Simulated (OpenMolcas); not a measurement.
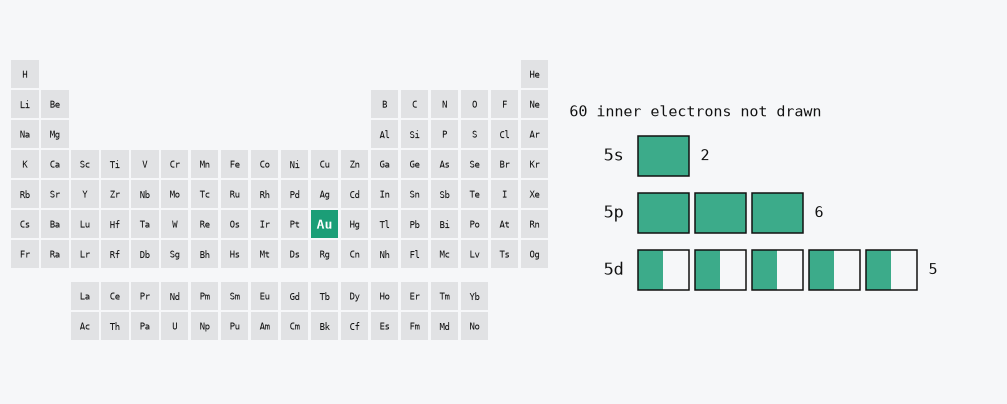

Left, the place of gold in the periodic table; right, the outer shells of the leading configuration of the lowest level: a box for each of the 2l + 1 orbitals, shaded by the share of the shell that is filled, with the electron count at the right.

Au⁶⁺: multiconfigurational calculation

- system: Au⁶⁺.
- method: state-averaged SS-CASPT2, IPEA shift 0.2, imaginary shift 0.5 hartree, closed shells 4f 5s 5p correlated, active space 5 electrons in the shell 5d, basis ANO-RCC-VTZP, DKH2 scalar Hamiltonian, spin-orbit coupling by RASSI with atomic mean-field integrals (OpenMolcas)

Input file:
```
&GATEWAY
Coord
1

Au 0.0 0.0 0.0
Basis=ANO-RCC-VTZP
Group=XYZ
NoMove
AngMom=0.0 0.0 0.0
AMFI
&SEWARD
&RASSCF
FileOrb=start.orb
Symmetry=1
Spin=6
nActEl=5 0 0
Inactive=15 19
Ras2=5 0
CIRoot=1 1 1
SDav=1
CIMx=300
Iter=120 100
PrWF=0.3
OrbListing=Nothing
MaxOrb=0
Atom
>>> COPY $Project.JobIph JOB001
&RASSCF
FileOrb=start.orb
Symmetry=1
Spin=4
nActEl=5 0 0
Inactive=15 19
Ras2=5 0
CIRoot=24 24 1
SDav=24
CIMx=300
Iter=120 100
PrWF=0.3
OrbListing=Nothing
MaxOrb=0
Atom
>>> COPY $Project.JobIph JOB002
&RASSCF
FileOrb=start.orb
Symmetry=1
Spin=2
nActEl=5 0 0
Inactive=15 19
Ras2=5 0
CIRoot=75 75 1
SDav=75
CIMx=300
Iter=120 100
PrWF=0.3
OrbListing=Nothing
MaxOrb=0
Atom
>>> COPY $Project.JobIph JOB003
&RASSI
NrOfJobIphs=3 1 24 58
1
1 2 3 4 5 6 7 8 9 10 11 12 13 14 15 16 17 18 19 20 21 22 23 24
1 2 3 4 5 6 7 8 9 10 11 12 13 14 15 16 17 18 19 20 21 22 23 24 25 26 27
28 29 30 31 32 33 34 35 36 37 38 39 40 41 42 43 44 45 46 47 48 49 50 51
52 53 54 55 56 57 58
IphNames
JOB001
JOB002
JOB003
EJob
SpinOrbit
DIPRint=1.0
SOCoupling=1000.0
Subsets=2
MEES
Property=10
'ANGMOM' 1 'ANGMOM' 2 'ANGMOM' 3 'MLTPL  1' 1 'MLTPL  1' 2 'MLTPL  1' 3
'AMFI' 1 'AMFI' 2 'AMFI' 3 'MLTPL  2' 6
SOProperty=3
'ANGMOM' 1 'ANGMOM' 2 'ANGMOM' 3
>>> COPY JOB001 $Project.JobIph
&CASPT2
Multistate=1 1
Frozen=14 9
IPEA=0.2
Imaginary=0.5
MaxIter=60
WThr=0.0 0.3 0.05
PrWF=0.5
NoMix
>>> COPY JOB002 $Project.JobIph
&CASPT2
Multistate=24 1 2 3 4 5 6 7 8 9 10 11 12 13 14 15 16 17 18 19 20 21 22
23 24
NoMult
Frozen=14 9
IPEA=0.2
Imaginary=0.5
MaxIter=60
WThr=0.0 0.3 0.05
PrWF=0.5
NoMix
>>> COPY JOB003 $Project.JobIph
&CASPT2
Multistate=58 1 2 3 4 5 6 7 8 9 10 11 12 13 14 15 16 17 18 19 20 21 22
23 24 25 26 27 28 29 30 31 32 33 34 35 36 37 38 39 40 41 42 43 44 45 46
47 48 49 50 51 52 53 54 55 56 57 58
NoMult
Frozen=14 9
IPEA=0.2
Imaginary=0.5
MaxIter=60
WThr=0.0 0.3 0.05
PrWF=0.5
NoMix
```

The file start.orb holds starting orbitals from an earlier step. A driver script formed the levels outside the program, from RASSI's spin-orbit matrix and the CASPT2 energies (for multi-state variants, the effective Hamiltonian), averaged over the components of each term or state. The log and the time are those of the CASPT2 step.

Hardware: 1 thread of Arm Neoverse V1, 24 GiB of memory available, shared host.

Launched with:
```bash
OMP_NUM_THREADS=1 MOLCAS_MEM=2252 MOLCAS_PROJECT=a pymolcas a.inp > a.log  # once for each step of the input, in one work folder
```

The program's output (extracts):
```
--- CASPT2 ---
Orbital specifications:
      -----------------------

      Symmetry species                           1   2
                                                ag  au
      Frozen orbitals                           14   9
      Inactive orbitals                          1  10
      Active orbitals                            5   0
      Secondary orbitals                        22  23
      Deleted orbitals                           0   0
      Number of basis functions                 42  42
Type of calculation                        SS-CASPT2
      Fock operator                              state-specific
      IPEA shift                                 0.20
      Real shift                                 0.00
      Imaginary shift                            0.50
      The input orbitals will be transformed to quasi-canonical
Reference energy:      -18984.9475378043
      E2 (Non-variational):      -0.3979782760
      Shift correction:          -0.0017497347
      E2 (Variational):          -0.3997280107
      Total energy:          -18985.3472658150
      Residual norm:              0.0000000199
      Reference weight:           0.95331
      Contributions to the CASPT2 correlation energy
      Active & Virtual Only:         -0.0509126285
      One Inactive Excited:          -0.1759101740
      Two Inactive Excited:          -0.1711554735
::    CASPT2 Root  1     Total energy: -18985.34726581
--- CASPT2 ---
Orbital specifications:
      -----------------------

      Symmetry species                           1   2
                                                ag  au
      Frozen orbitals                           14   9
      Inactive orbitals                          1  10
      Active orbitals                            5   0
      Secondary orbitals                        22  23
      Deleted orbitals                           0   0
      Number of basis functions                 42  42
Type of calculation                        SS-CASPT2
      Fock operator                              state-specific
      IPEA shift                                 0.20
      Real shift                                 0.00
      Imaginary shift                            0.50
      The input orbitals will be transformed to quasi-canonical
Reference energy:      -18984.8018056533
      E2 (Non-variational):      -0.4119246767
      Shift correction:          -0.0020175237
      E2 (Variational):          -0.4139422004
      Total energy:          -18985.2157478537
      Residual norm:              0.0000004809
      Reference weight:           0.95023
      Contributions to the CASPT2 correlation energy
      Active & Virtual Only:         -0.0597274404
      One Inactive Excited:          -0.1807207952
      Two Inactive Excited:          -0.1714764411
Reference energy:      -18984.8018056533
      E2 (Non-variational):      -0.4119451990
      Shift correction:          -0.0020159676
      E2 (Variational):          -0.4139611666
      Total energy:          -18985.2157668199
      Residual norm:              0.0000004829
      Reference weight:           0.95022
      Contributions to the CASPT2 correlation energy
      Active & Virtual Only:         -0.0597319896
      One Inactive Excited:          -0.1807305349
      Two Inactive Excited:          -0.1714826745
::    CASPT2 Root  1     Total energy: -18985.21574785
::    CASPT2 Root  2     Total energy: -18985.21576682
::    CASPT2 Root  3     Total energy: -18985.21578229
::    CASPT2 Root  4     Total energy: -18985.21569359
::    CASPT2 Root  5     Total energy: -18985.21578133
::    CASPT2 Root  6     Total energy: -18985.21600413
::    CASPT2 Root  7     Total energy: -18985.21576740
::    CASPT2 Root  8     Total energy: -18985.21586086
::    CASPT2 Root  9     Total energy: -18985.21579761
::    CASPT2 Root 10     Total energy: -18985.19370190
::    CASPT2 Root 11     Total energy: -18985.19372430
::    CASPT2 Root 12     Total energy: -18985.19377010
::    CASPT2 Root 13     Total energy: -18985.19141067
::    CASPT2 Root 14     Total energy: -18985.19137031
::    CASPT2 Root 15     Total energy: -18985.19138827
::    CASPT2 Root 16     Total energy: -18985.19143001
::    CASPT2 Root 17     Total energy: -18985.19138025
::    CASPT2 Root 18     Total energy: -18985.13141594
::    CASPT2 Root 19     Total energy: -18985.13145570
::    CASPT2 Root 20     Total energy: -18985.13144937
::    CASPT2 Root 21     Total energy: -18985.13179980
::    CASPT2 Root 22     Total energy: -18985.13165897
::    CASPT2 Root 23     Total energy: -18985.13176961
::    CASPT2 Root 24     Total energy: -18985.13138465
--- CASPT2 ---
Orbital specifications:
      -----------------------

      Symmetry species                           1   2
                                                ag  au
      Frozen orbitals                           14   9
      Inactive orbitals                          1  10
      Active orbitals                            5   0
      Secondary orbitals                        22  23
      Deleted orbitals                           0   0
      Number of basis functions                 42  42
Type of calculation                        SS-CASPT2
      Fock operator                              state-specific
      IPEA shift                                 0.20
      Real shift                                 0.00
      Imaginary shift                            0.50
      The input orbitals will be transformed to quasi-canonical
Reference energy:      -18984.7380556941
      E2 (Non-variational):      -0.4135431261
      Shift correction:          -0.0019582853
      E2 (Variational):          -0.4155014114
      Total energy:          -18985.1535571056
      Residual norm:              0.0000002609
      Reference weight:           0.95017
      Contributions to the CASPT2 correlation energy
      Active & Virtual Only:         -0.0582733913
      One Inactive Excited:          -0.1874450473
      Two Inactive Excited:          -0.1678246875
Reference energy:      -18984.7380556941
      E2 (Non-variational):      -0.4136319321
      Shift correction:          -0.0019599294
      E2 (Variational):          -0.4155918614
      Total energy:          -18985.1536475556
      Residual norm:              0.0000002643
      Reference weight:           0.95014
      Contributions to the CASPT2 correlation energy
      Active & Virtual Only:         -0.0583573059
      One Inactive Excited:          -0.1874645322
      Two Inactive Excited:          -0.1678100940
::    CASPT2 Root  1     Total energy: -18985.15355711
::    CASPT2 Root  2     Total energy: -18985.15364756
::    CASPT2 Root  3     Total energy: -18985.15352570
::    CASPT2 Root  4     Total energy: -18985.15364312
::    CASPT2 Root  5     Total energy: -18985.15346028
::    CASPT2 Root  6     Total energy: -18985.15351488
::    CASPT2 Root  7     Total energy: -18985.15360589
::    CASPT2 Root  8     Total energy: -18985.15385334
::    CASPT2 Root  9     Total energy: -18985.15369324
::    CASPT2 Root 10     Total energy: -18985.15372439
::    CASPT2 Root 11     Total energy: -18985.15348614
::    CASPT2 Root 12     Total energy: -18985.15352588
::    CASPT2 Root 13     Total energy: -18985.15368868
::    CASPT2 Root 14     Total energy: -18985.13379499
::    CASPT2 Root 15     Total energy: -18985.13376453
::    CASPT2 Root 16     Total energy: -18985.13379025
::    CASPT2 Root 17     Total energy: -18985.13378197
::    CASPT2 Root 18     Total energy: -18985.13379203
::    CASPT2 Root 19     Total energy: -18985.12663250
::    CASPT2 Root 20     Total energy: -18985.12610566
::    CASPT2 Root 21     Total energy: -18985.12633232
::    CASPT2 Root 22     Total energy: -18985.12623182
::    CASPT2 Root 23     Total energy: -18985.12625867
::    CASPT2 Root 24     Total energy: -18985.12619773
::    CASPT2 Root 25     Total energy: -18985.12651605
::    CASPT2 Root 26     Total energy: -18985.10993984
::    CASPT2 Root 27     Total energy: -18985.10994283
::    CASPT2 Root 28     Total energy: -18985.10993065
::    CASPT2 Root 29     Total energy: -18985.10997700
::    CASPT2 Root 30     Total energy: -18985.10993911
```

Spin-orbit levels, grouped by J and assigned:

```
Configuration                  Level  E (cm⁻¹)  LS purity (%)  Landé g
          5d⁵                  ⁶S₅/₂         0             76    1.883
          5d⁵  J = 5/2 (even, mixed)    19,460             27    1.060
          5d⁵  J = 7/2 (even, mixed)    27,910             53    1.124
          5d⁵  J = 3/2 (even, mixed)    28,670             46    1.337
          5d⁵                 ⁴G₁₁/₂    29,970             70    1.203
          5d⁵  J = 5/2 (even, mixed)    31,110             38    1.090
          5d⁵                  ⁴G₉/₂    32,200             76    1.170
          5d⁵                  ⁴P₁/₂    34,330             63    1.823
          5d⁵                  ⁴D₇/₂    39,230             55    1.259
          5d⁵  J = 5/2 (even, mixed)    40,710             29    1.253
          5d⁵                 ²I₁₁/₂    45,490             67    1.018
          5d⁵                  ⁴D₁/₂    45,520             70    0.768
          5d⁵  J = 7/2 (even, mixed)    46,410             27    1.146
          5d⁵  J = 3/2 (even, mixed)    47,160             40    1.258
          5d⁵  J = 9/2 (even, mixed)    48,410             47    1.164
          5d⁵  J = 3/2 (even, mixed)    49,350             51    0.785
          5d⁵                 ²I₁₃/₂    50,580            100    1.077
          5d⁵  J = 5/2 (even, mixed)    51,790             33    1.014
          5d⁵  J = 9/2 (even, mixed)    58,000             53    1.100
          5d⁵  J = 5/2 (even, mixed)    58,990             40    1.080
          5d⁵                  ²G₇/₂    59,470             59    1.004
          5d⁵  J = 5/2 (even, mixed)    62,930             41    1.100
          5d⁵  J = 3/2 (even, mixed)    65,850             43    0.711
```

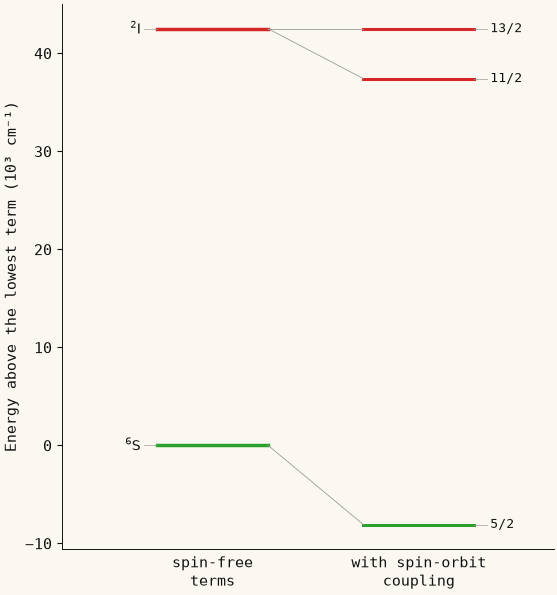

Terms of Au VII (Au⁶⁺) without and with spin-orbit coupling; numbers at the right are J. ⁶S (at 0) gives the one level J = 5/2; ²I (at 42,500 cm⁻¹) splits over 5,090 cm⁻¹ into J = 11/2, 13/2 from the bottom up (normal). The ground level lies 8,080 cm⁻¹ below the lowest term.

Key numbers:

```
                                 quantity                                            value
                                  outcome                                        converged
                             lowest level                                        5d⁵ ⁶S₅/₂
                      first excited level  5d⁵ J = 5/2 (even, mixed, level 2), 19,458 cm⁻¹
      energy of the lowest spin-free term                             −18985.34727 hartree
    energy of the lowest spin-orbit level                             −18985.38407 hartree
                CASPT2 correlation energy                                  −0.3997 hartree
largest spread among components of a term                                       117.1 cm⁻¹
                  lowest reference weight                                            0.945
                                wall time                                             22 s
```

Notes:

The components of ²F, which symmetry makes degenerate, are split by 117 cm⁻¹ in CASPT2, and those of 5 more by over 50 cm⁻¹. This is an artefact; the levels of such states rest on averages and are uncertain by about as much. To bear in mind: levels of higher terms that fall inside the range are not drawn; some levels are strong mixtures of terms (leading term under 70 %).
